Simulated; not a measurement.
# TiO₂: anisotropic transport of electrons

Anatase (TiO₂), tetragonal, space group I4₁/amd (No. 141), a = 3.770 Å and c = 9.555 Å. The plot compares the c axis with directions perpendicular to it, at 300 K. Bands from the unnamed code (PBEsol, 12 × 12 × 12 k-points) were interpolated to a fine mesh. The Boltzmann equation is solved for rigid bands with a constant relaxation time τ.

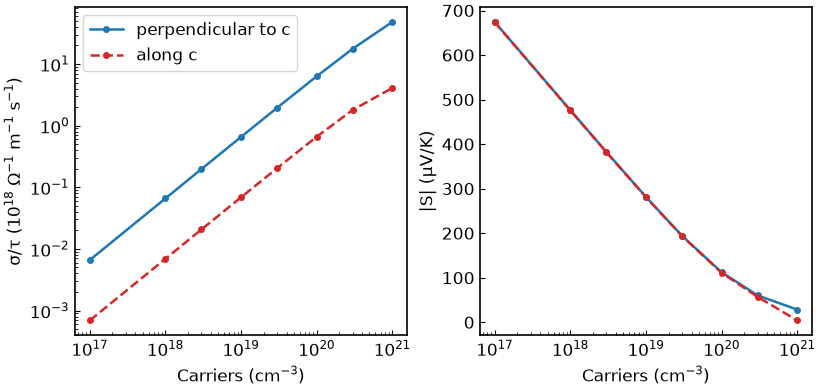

At 10²⁰ electrons per cm³ σ/τ is 9.6 times as large perpendicular to c as along it, while |S| differs by 1 µV/K (112 perpendicular to c, 111 along it). That is typical of a band with unequal masses: the masses set the conductivity in each direction, while the Seebeck coefficient depends mainly on where the Fermi level lies. The ratio is that of σ/τ; a relaxation time that depends on direction would change it.

Values given without a source come from calculations.

Wall times in the study that this comes from, which may hold more runs than are used here (unnamed code, PBEsol, TiO2, 6 atoms, cutoff 600 eV), all on 4 threads of Arm Neoverse V2, shared host:

| run | k-mesh | dense mesh | runs | wall time |
| --- | --- | --- | --- | --- |
| SCF | 6×6×6 | – | 1 | 1.2 s |
| cell relaxation | 8×8×8 | – | 2 | 5.3 to 15 s each |
| SCF, dense-mesh levels and bands, from a saved state | 8×8×8 | 12×12×12 | 1 | 6.8 s |
| SCF and states at listed k-points, from a saved state | 8×8×8 | – | 3 | 2.3 to 6.1 s each |

Each time is that of one step. Some steps read the files of earlier runs, which need not all be listed here.
